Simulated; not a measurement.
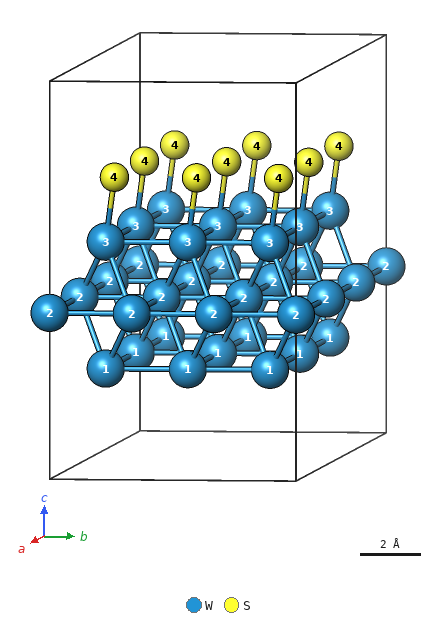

Figure 1. The input geometry (ball-and-stick view of the 3 × 3 repeat of the cell, with the vacuum cut short, seen slightly off an axis; atoms are numbered from 1 in the order of the input). An atom can appear more than once, as a periodic image.

# Geometry relaxation of W3S

The run: geometry relaxation of W3S (slab, 4 atoms in the cell). Method and program: DFT PBE, scalar-relativistic, plane waves, PAW, PAW set soft_1, no spin polarisation.

The structure derives from an entry of the Crystallography Open Database. The input holds or restrains some coordinates. Forces given for the steps count only the free coordinates. Figures and captions count atoms from 1; the log counts them from 0 in places.

The input
```yaml
crystal:
  lattice:
    - [2.7571643582, 0.0, 0.0]
    - [-0.9190547861, 2.599479486, 0.0]
    - [0.0, 0.0, 19.8562161274]
  atoms:
    - { symbol: W, position: [0.5, 0.5, 0.2014482505] }
    - { symbol: W, position: [0.0, 0.0, 0.3111437109] }
    - { symbol: W, position: [0.5, 0.5, 0.4208362799] }
    - { symbol: S, position: [0.6666666667, 0.6666666667, 0.5371168291] }
basis:
  ecutwfc: 420
kpoints:
  mp_grid: { grid: [10, 10, 1] }
hamiltonian:
  xc: pbe
  pseudopotentials: { kind: paw, paw: { folder: soft_1 } }
scf:
  occupations: { method: gaussian, width: 0.1 }
output:
  forces: true
  eigenvalues: true
relax:
  adjacent_minimum: "off"
  f_tol: 0.025
  max_steps: 16
  constraints: [{ sites: [0, 1, 2] }, { sites: [3], fix: xy }]
efield:
  axis: 3
  dipole_correction: true
  ramp_width: 0.04
```

Hardware: 1 thread of Arm Neoverse V2, 24 GiB of memory available, shared host.

Launch command:
```bash
dft run input.yaml --threads 1 --pin off --max-ram 3072MiB --backend cpu --events-out ev --progress --plain --runs-dir out
```

What the program printed
```
Engine: dft, aarch64-unknown-linux-gnu
Pseudopotentials: kind: paw
Pseudopotential: W, paw, valence charge 14, recommended cutoff 420 eV (normal), [file]
Pseudopotential: S, paw, valence charge 6, recommended cutoff 420 eV (normal), [file]
Functional definition: PBE
  parameter kappa = 0.804
  parameter beta = 0.06672455060314922
  exchange = pbe_x(kappa = kappa, mu = beta*pi^2/3)
  correlation = pbe_c(beta = beta)
Crystal: 4 atoms, lattice volume = 142.313 Å³
Basis set: ecut = 420 eV, 2817 PW (Γ), exchange–correlation on 40×40×270 points (8 copies of the dense FFT grid, shifted against one another)
Bands: 29, of which v1, the nominal top of the filled ones, is band 24 counted from 1 (23 counted from 0)
Symmetry: 2 space group operations
Space group: Cm (ITA 8), of the structure as read, at distance tolerance 5.2e-5 Å
k-points: 31 of 100 (time reversal used)
Non-local potential: W, projectors of the file, l = 0: 3, l = 1: 2, l = 2: 2, l = 3: 1
Non-local potential: S, projectors of the file, l = 0: 2, l = 1: 2, l = 2: 1
PAW form: soft (Blöchl's): semilocal exchange-correlation on the pseudo side does not see the compensation charge
PAW one-centre angular grid: W, 590 points (default); XC on 64 Gauss nodes
PAW one-centre angular grid: S, 110 points (default); XC on 64 Gauss nodes
Initial density: superposition of atomic densities (neutral atoms: chi_scale 0, normalization atom)
Initial wavefunctions: pseudopotential atomic-orbital guess
Functional: x = pbe(κ = 0.804, μ = 0.2195149727645171), c = pbe(β = 0.06672455060314922)
SCF iter   1: F=—  HF=-32058.778034 eV  |F-HF|=—  |Δ(HF+E_count)|=         —  Δρ=4.25e-2  dr2=1.75e1  ethr=3.10e-3  p=-0.000 e·Å  D=-2.53e-7 V/Å  ΔV_dip=0.00 eV  dr2_dipole=2.27e0  V_vac-E_F(+/−)=6.81/6.81 eV  ⟨swp⟩=7.9  Hψ=4726  notcnv=0
efield: sawtooth ramp at fractional position 0.8493 (placed from the atoms, in the widest stretch of the axis that holds none; the zero of the levels goes with the place), width 0.0400; the density the first Hamiltonian is built on has a dipole p = -0.000 e·Å; the dipole correction subtracts the counter field D = -2.53e-7 V/Å, which shifts the + side's vacuum level by +0.00 eV against the − side's; the planar-averaged density in the ramp window peaks in size at 3.2e-7 e/Å³
preconditioner: auto → LDOS  [metal: Δε(μ)=0.023 eV  Ē_g=5.599 eV  σ=0.100 eV  W_gap=0.13  n_scr=14 (ndim 8)  ℏωp=15.2 eV  f_vac=0.475  D(μ)=3.48/eV (n_scr^D=12)  β→1.0]
SCF iter   2: F=—  HF=-32057.549171 eV  |F-HF|=—  |Δ(HF+E_count)|=    1.23e0  Δρ=2.24e-2  dr2=1.54e0  ethr=3.10e-3  p=0.001 e·Å  D=1.45e-3 V/Å  ΔV_dip=-0.03 eV  dr2_dipole=9.29e-3  V_vac-E_F(+/−)=5.17/5.20 eV  ⟨swp⟩=3.5  Hψ=2261  notcnv=0  defer=13
SCF iter   3: F=—  HF=-32057.311984 eV  |F-HF|=—  |Δ(HF+E_count)|=   2.37e-1  Δρ=7.92e-3  dr2=5.20e-1  ethr=3.10e-3  p=-0.000 e·Å  D=-2.53e-4 V/Å  ΔV_dip=0.01 eV  dr2_dipole=9.70e-2  V_vac-E_F(+/−)=5.39/5.39 eV  ⟨swp⟩=3.4  Hψ=2000  notcnv=0  defer=15
SCF iter   4: F=—  HF=-32057.260279 eV  |F-HF|=—  |Δ(HF+E_count)|=   5.17e-2  Δρ=2.65e-3  dr2=7.77e-2  ethr=1.08e-3  p=-0.005 e·Å  D=-5.90e-3 V/Å  ΔV_dip=0.12 eV  dr2_dipole=2.07e-2  V_vac-E_F(+/−)=5.28/5.16 eV  ⟨swp⟩=2.4  Hψ=1336  notcnv=0  defer=15
SCF iter   5: F=—  HF=-32057.254889 eV  |F-HF|=—  |Δ(HF+E_count)|=   5.39e-3  Δρ=8.20e-4  dr2=4.26e-3  ethr=1.62e-4  p=-0.006 e·Å  D=-7.37e-3 V/Å  ΔV_dip=0.15 eV  dr2_dipole=3.38e-5  V_vac-E_F(+/−)=5.19/5.05 eV  ⟨swp⟩=2.2  Hψ=1243  notcnv=0  defer=15
SCF iter   6: F=—  HF=-32057.254413 eV  |F-HF|=—  |Δ(HF+E_count)|=   4.77e-4  Δρ=2.88e-4  dr2=4.65e-4  ethr=8.88e-6  p=-0.007 e·Å  D=-9.23e-3 V/Å  ΔV_dip=0.18 eV  dr2_dipole=4.65e-5  V_vac-E_F(+/−)=5.18/5.00 eV  ⟨swp⟩=2.7  Hψ=1556  notcnv=0  defer=15
SCF iter   7: F=—  HF=-32057.254444 eV  |F-HF|=—  |Δ(HF+E_count)|=   3.08e-5  Δρ=1.15e-4  dr2=5.86e-5  ethr=9.69e-7  p=-0.008 e·Å  D=-1.03e-2 V/Å  ΔV_dip=0.20 eV  dr2_dipole=4.82e-6  V_vac-E_F(+/−)=5.18/4.98 eV  ⟨swp⟩=1.8  Hψ=1122  notcnv=0  defer=15
SCF iter   8: F=-32057.254450 eV  HF=-32057.254450 eV  |F-HF|=7.90e-8  |Δ(HF+E_count)|=   6.85e-6  Δρ=2.59e-5  dr2=1.37e-6  ethr=3.26e-8  p=-0.009 e·Å  D=-1.08e-2 V/Å  ΔV_dip=0.21 eV  dr2_dipole=4.13e-8  V_vac-E_F(+/−)=5.18/4.97 eV  ⟨swp⟩=11.9  Hψ=4915  notcnv=0
SCF 1 converged in 8 iterations: F = -32057.254450 eV  dr2 = 1.37e-6
  greatest PAW one-centre occupation: 0.999 electrons in one spin orbital (limit 2), on the W atom at site 1 (counted from 0), in its partial waves of l = 0
relax step   1: F+E_penalty+E_count = -32057.25445043 eV  Δ(F+E_penalty+E_count) = +0.000e0 eV  max|allowed force component| = 9.029e-2 eV/Å  Δτ_max = 0.0000 Å  (8 SCF iters, dr2 threshold 1.56e-5 eV, accepted)
Initial density: handed on by an earlier stage of this run
Initial wavefunctions: those handed on with the density
iter 1 solved again at ethr=4.23e-7 eV; its pass at ethr=3.10e-3 eV (dr2=2.03e-4 eV) is discarded
SCF iter   1: F=—  HF=-32057.255051 eV  |F-HF|=—  |Δ(HF+E_count)|=         —  Δρ=3.53e-4  dr2=2.11e-4  ethr=4.23e-7  p=-0.009 e·Å  D=-1.08e-2 V/Å  ΔV_dip=0.21 eV  dr2_dipole=6.39e-5  V_vac-E_F(+/−)=5.18/4.97 eV  ⟨swp⟩=3.0  Hψ=3112  notcnv=0  defer=1
efield: sawtooth ramp at fractional position 0.8493 (handed on by an earlier solve), width 0.0400; the density the first Hamiltonian is built on has a dipole p = -0.009 e·Å; the dipole correction subtracts the counter field D = -1.08e-2 V/Å, which shifts the + side's vacuum level by +0.21 eV against the − side's; the planar-averaged density in the ramp window peaks in size at 4.8e-6 e/Å³
preconditioner: auto → LDOS  [metal: Δε(μ)=0.026 eV  Ē_g=5.445 eV  σ=0.100 eV  W_gap=0.15  n_scr=14 (ndim 8)  ℏωp=15.2 eV  f_vac=0.481  D(μ)=4.47/eV (n_scr^D=14)  β→1.0]
SCF iter   2: F=—  HF=-32057.255021 eV  |F-HF|=—  |Δ(HF+E_count)|=   2.98e-5  Δρ=1.46e-4  dr2=7.52e-5  ethr=4.23e-7  p=-0.009 e·Å  D=-1.15e-2 V/Å  ΔV_dip=0.23 eV  dr2_dipole=6.54e-6  V_vac-E_F(+/−)=5.20/4.97 eV  ⟨swp⟩=2.5  Hψ=1639  notcnv=0  defer=1
SCF iter   3: F=—  HF=-32057.254981 eV  |F-HF|=—  |Δ(HF+E_count)|=   3.97e-5  Δρ=5.37e-5  dr2=9.39e-6  ethr=1.57e-7  p=-0.009 e·Å  D=-1.13e-2 V/Å  ΔV_dip=0.23 eV  dr2_dipole=3.07e-7  V_vac-E_F(+/−)=5.19/4.97 eV  ⟨swp⟩=2.6  Hψ=1613  notcnv=0  defer=1
SCF iter   4: F=—  HF=-32057.254980 eV  |F-HF|=—  |Δ(HF+E_count)|=   1.73e-6  Δρ=1.35e-5  dr2=3.77e-7  ethr=1.96e-8  p=-0.009 e·Å  D=-1.14e-2 V/Å  ΔV_dip=0.23 eV  dr2_dipole=5.79e-9  V_vac-E_F(+/−)=5.19/4.96 eV  ⟨swp⟩=2.9  Hψ=1593  notcnv=0  defer=1
SCF iter   5: F=-32057.254980 eV  HF=-32057.254980 eV  |F-HF|=2.76e-8  |Δ(HF+E_count)|=   1.07e-7  Δρ=5.72e-6  dr2=8.71e-8  ethr=2.08e-10  p=-0.009 e·Å  D=-1.15e-2 V/Å  ΔV_dip=0.23 eV  dr2_dipole=1.24e-11  V_vac-E_F(+/−)=5.19/4.96 eV  ⟨swp⟩=9.5  Hψ=4566  notcnv=0
SCF 2 converged in 5 iterations: F = -32057.254980 eV  dr2 = 8.71e-8
relax step   2: F+E_penalty+E_count = -32057.25497976 eV  Δ(F+E_penalty+E_count) = -5.293e-4 eV  max|allowed force component| = 2.651e-2 eV/Å  Δτ_max = 0.0091 Å  (5 SCF iters, accepted)
SCF iter   1: F=—  HF=-32057.255068 eV  |F-HF|=—  |Δ(HF+E_count)|=         —  Δρ=1.51e-4  dr2=3.89e-5  ethr=7.85e-7  p=-0.009 e·Å  D=-1.15e-2 V/Å  ΔV_dip=0.23 eV  dr2_dipole=1.04e-5  V_vac-E_F(+/−)=5.19/4.97 eV  ⟨swp⟩=3.0  Hψ=1969  notcnv=0
efield: sawtooth ramp at fractional position 0.8493 (handed on by an earlier solve), width 0.0400; the density the first Hamiltonian is built on has a dipole p = -0.009 e·Å; the dipole correction subtracts the counter field D = -1.15e-2 V/Å, which shifts the + side's vacuum level by +0.23 eV against the − side's; the planar-averaged density in the ramp window peaks in size at 4.8e-6 e/Å³
preconditioner: auto → LDOS  [metal: Δε(μ)=0.026 eV  Ē_g=5.443 eV  σ=0.100 eV  W_gap=0.15  n_scr=14 (ndim 8)  ℏωp=15.2 eV  f_vac=0.481  D(μ)=4.47/eV (n_scr^D=14)  β→1.0]
SCF iter   2: F=—  HF=-32057.255032 eV  |F-HF|=—  |Δ(HF+E_count)|=   3.55e-5  Δρ=6.09e-5  dr2=1.30e-5  ethr=8.10e-8  p=-0.009 e·Å  D=-1.17e-2 V/Å  ΔV_dip=0.23 eV  dr2_dipole=1.15e-6  V_vac-E_F(+/−)=5.20/4.96 eV  ⟨swp⟩=3.0  Hψ=1871  notcnv=0
SCF iter   3: F=—  HF=-32057.255032 eV  |F-HF|=—  |Δ(HF+E_count)|=   4.60e-7  Δρ=2.38e-5  dr2=1.94e-6  ethr=2.71e-8  p=-0.009 e·Å  D=-1.17e-2 V/Å  ΔV_dip=0.23 eV  dr2_dipole=2.16e-8  V_vac-E_F(+/−)=5.20/4.96 eV  ⟨swp⟩=2.2  Hψ=1526  notcnv=0
SCF iter   4: F=—  HF=-32057.255031 eV  |F-HF|=—  |Δ(HF+E_count)|=   2.56e-7  Δρ=6.40e-6  dr2=1.08e-7  ethr=4.04e-9  p=-0.009 e·Å  D=-1.17e-2 V/Å  ΔV_dip=0.23 eV  dr2_dipole=2.96e-11  V_vac-E_F(+/−)=5.20/4.96 eV  ⟨swp⟩=3.1  Hψ=1763  notcnv=0
SCF iter   5: F=-32057.255031 eV  HF=-32057.255031 eV  |F-HF|=1.95e-9  |Δ(HF+E_count)|=   3.45e-8  Δρ=2.88e-6  dr2=2.98e-8  ethr=2.08e-10  p=-0.009 e·Å  D=-1.17e-2 V/Å  ΔV_dip=0.23 eV  dr2_dipole=3.87e-10  V_vac-E_F(+/−)=5.20/4.96 eV  ⟨swp⟩=7.8  Hψ=3995  notcnv=0
SCF 3 converged in 5 iterations: F = -32057.255031 eV  dr2 = 2.98e-8
relax step   3: F+E_penalty+E_count = -32057.25503135 eV  Δ(F+E_penalty+E_count) = -5.159e-5 eV  max|allowed force component| = 4.786e-4 eV/Å  Δτ_max = 0.0038 Å  (5 SCF iters, accepted)
```

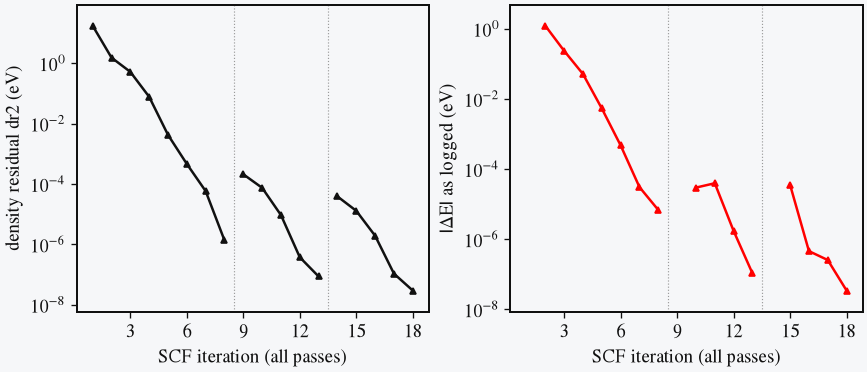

Figure 2. Convergence of the self-consistent field: density residual dr2 and size of the energy change against the SCF iteration. The dotted lines part the SCF passes of the relaxation: geometry steps, rejected trials and re-solves on a re-selected basis. The passes take 8, 5 and 5 iterations.

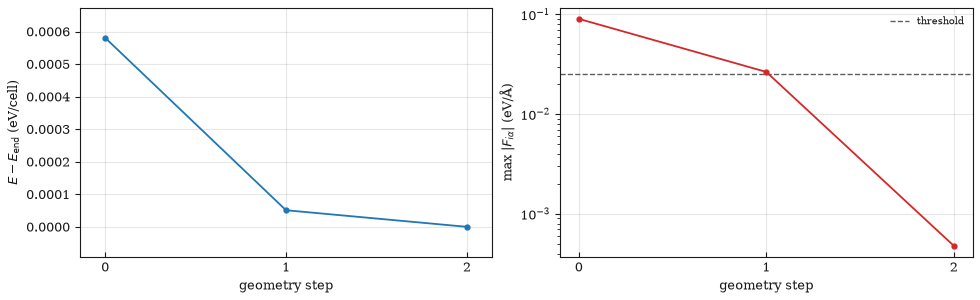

Figure 3. Progress of the restrained relaxation, step by step (the first geometry is step 0 here and step 1 in the log). After 2 geometry steps the energy has fallen by 0.6 meV per cell of the calculation. The largest force component goes from 0.09 to 0.00048 eV/Å. The largest move is that of S4, 0.013 Å. W stays in place. The cell stays as it was. Among the contacts that change: W3–S4 2.369 → 2.382 Å. (Atoms are counted from 1 in the order of the input.)

```
SCF converged after 5 iterations
Free energy (F): -32057.255031 eV
Harris-Foulkes:  -32057.255031 eV  (|F-HF|=1.95e-9)
Internal energy: -32057.232663 eV  (E = F + TS)
E sigma→0 (E₀):  -32057.243847 eV
Entropy (-TS):   -0.022369 eV (-5.592 meV/atom)
Fermi energy:    5.716756 eV
Dipole field:    D = -0.011658 V/Å  (p = -0.009168 e·Å, saw-weighted, corrected)
Work function:   Φ+ = 5.1959 eV   Φ− = 4.9643 eV
Levels:          The Fermi level and band energies are counted from a zero that moves with the ramp; work functions are not
--- Per-component energies (eV) ---
  E_band       = -949.616681
  E_kinetic    = 1365.324524
  E_local      = -37208.730387  (includes V_loc(G=0)·N_el)
  E_nonlocal   = -40.260236
  E_hartree    = 18101.531147
  E_xc         = -888.093373
  E_vxc        = -771.566785  (∫ρ·V_xc dr)
  E_paw        = -26341.973002  (= ΣΔE_a)
  E_vpaw       = -497.100108  (= ΣTr[D̂ρ^β])
  E_aug_tail   = 0.000445  (compensation charges beyond the density's cutoff)
  E_efield     = 0.000053  (sawtooth field / dipole correction)
  E_vefield    = -0.331125  (∫n·V_field dr)
  E_ewald      = 12954.968165
  E_smearing   = -0.022369  (= −TS)
  E_closure    = -0.000000  (closes the sum)
  Σ components = -32057.255031   (vs F -32057.255031, Δ=0.00e0)
--- Forces (eV/Å), atoms counted from 1 ---
  atom   1  W      0.07118136     0.10066565     0.11619635
  atom   2  W     -0.25842601    -0.36546957    -0.73508973
  atom   3  W      0.31056001     0.43919817     0.61842783
  atom   4  S     -0.12331357    -0.17439172     0.00047863
  max |Σ_I F_I| component: 1.31e-5 eV/Å
--- Band table (eV; the first three rows and the last of 31) ---
  k-point 0: bands = ["-68.3194", "-68.2433", "-68.1874", "-33.0801", "-32.6182", "-32.2888", "-32.0619", "-32.0381", "-32.0024", "-31.9395", "-31.8837", "-31.7796", "-9.1846", "-3.0175", "-1.0883", "-0.3046", "1.0922", "2.4495", "3.4955", "4.3998", "4.4568", "4.6910", "5.0801", "5.9887", "6.9984", "7.4775", "7.5502", "7.6347", "7.8866"]
  k-point 1: bands = ["-68.3109", "-68.2378", "-68.1837", "-33.0533", "-32.6452", "-32.3006", "-32.1664", "-32.0536", "-32.0054", "-31.9741", "-31.9229", "-31.8172", "-9.0217", "-2.6845", "-0.7844", "0.0406", "1.2175", "2.5158", "3.5172", "4.1016", "4.3379", "4.5943", "5.1987", "5.5655", "6.5352", "7.1031", "7.3475", "7.5947", "7.7768"]
  k-point 2: bands = ["-68.2877", "-68.2238", "-68.1742", "-32.9848", "-32.7439", "-32.3942", "-32.3255", "-32.2160", "-32.0792", "-32.0187", "-31.9581", "-31.8483", "-8.5519", "-1.8056", "-0.0993", "0.8550", "1.5182", "2.6399", "3.2154", "3.6998", "3.8041", "4.0161", "4.6302", "5.7474", "6.0249", "6.8450", "7.3211", "7.5654", "7.6810"]
  k-point 30: bands = ["-68.1967", "-68.1373", "-68.0901", "-33.1565", "-32.9222", "-32.7533", "-32.7499", "-32.7421", "-32.4716", "-32.4287", "-32.2885", "-32.0275", "-5.4074", "-0.4381", "0.1089", "0.4940", "0.8006", "1.4087", "2.7537", "2.9053", "3.2996", "4.0417", "5.7799", "6.1794", "7.0137", "7.6477", "7.9493", "8.9635", "10.2395"]
--- Relaxed structure (3 steps of the walk, 3 accepted, 0 SCFs on fresh bases) ---
  F+E_penalty+E_count = -32057.25503135 eV   max|allowed force component| = 4.786e-4 eV/Å
  atoms:
    - { symbol: W, position: [0.49999999999999994, 0.4999999999999999, 0.2014482505] }
    - { symbol: W, position: [0.0, 0.0, 0.3111437109] }
    - { symbol: W, position: [0.49999999999999994, 0.4999999999999999, 0.4208362799] }
    - { symbol: S, position: [0.6666666666999999, 0.6666666666999997, 0.5377685405965406] }
```

Trajectory as extended XYZ (Å, eV, eV/Å), 3 frames, from step=1 to step=3
```
4
Lattice="2.7572 0.0000 0.0000 -0.9191 2.5995 0.0000 0.0000 0.0000 19.8562" Properties=species:S:1:pos:R:3:forces:R:3 step=1 energy=-32057.25445
W     0.9191    1.2997    4.0000    0.0726   0.1026   0.1154
W     0.0000    0.0000    6.1781   -0.2617  -0.3701  -0.7471
W     0.9191    1.2997    8.3562    0.2962   0.4189   0.5410
S     1.2254    1.7330   10.6651   -0.1071  -0.1514   0.0903
4
Lattice="2.7572 0.0000 0.0000 -0.9191 2.5995 0.0000 0.0000 0.0000 19.8562" Properties=species:S:1:pos:R:3:forces:R:3 step=2 energy=-32057.25498
W     0.9191    1.2997    4.0000    0.0716   0.1013   0.1159
W     0.0000    0.0000    6.1781   -0.2594  -0.3669  -0.7383
W     0.9191    1.2997    8.3562    0.3064   0.4333   0.5959
S     1.2254    1.7330   10.6742   -0.1186  -0.1677   0.0265
4
Lattice="2.7572 0.0000 0.0000 -0.9191 2.5995 0.0000 0.0000 0.0000 19.8562" Properties=species:S:1:pos:R:3:forces:R:3 step=3 energy=-32057.25503
W     0.9191    1.2997    4.0000    0.0712   0.1007   0.1162
W     0.0000    0.0000    6.1781   -0.2584  -0.3655  -0.7351
W     0.9191    1.2997    8.3562    0.3106   0.4392   0.6184
S     1.2254    1.7330   10.6780   -0.1233  -0.1744   0.0005
```

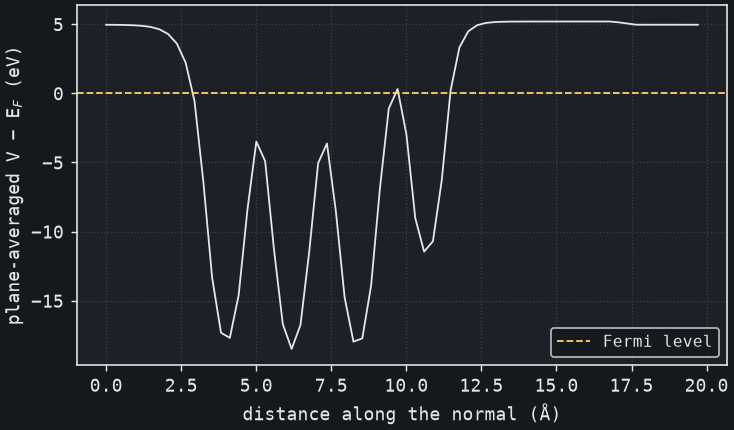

Figure 4. Plane average of the electrostatic potential energy of an electron across the cell, from the Fermi level. The vacuum level lies 5.20 eV above the Fermi level on the upper side and 4.96 eV on the lower.

Results in brief

- outcome: converged under the restraints of the input
- electrons treated: 48
- free energy: −32057.2550 eV
- work function, top face: 5.20 eV
- work function, bottom face: 4.96 eV
- Fermi energy: 5.717 eV
- gap on the k-point mesh: none (metallic)
- final volume: 142.31 Å³
- work function (upper face): 5.20 eV
- largest force (length of the vector) at the end, held atoms and coordinates included: 0.861 eV/Å
- wall time: 30 s
- peak memory: 0.39 GiB

Spin–orbit coupling is left out, which matters for W.
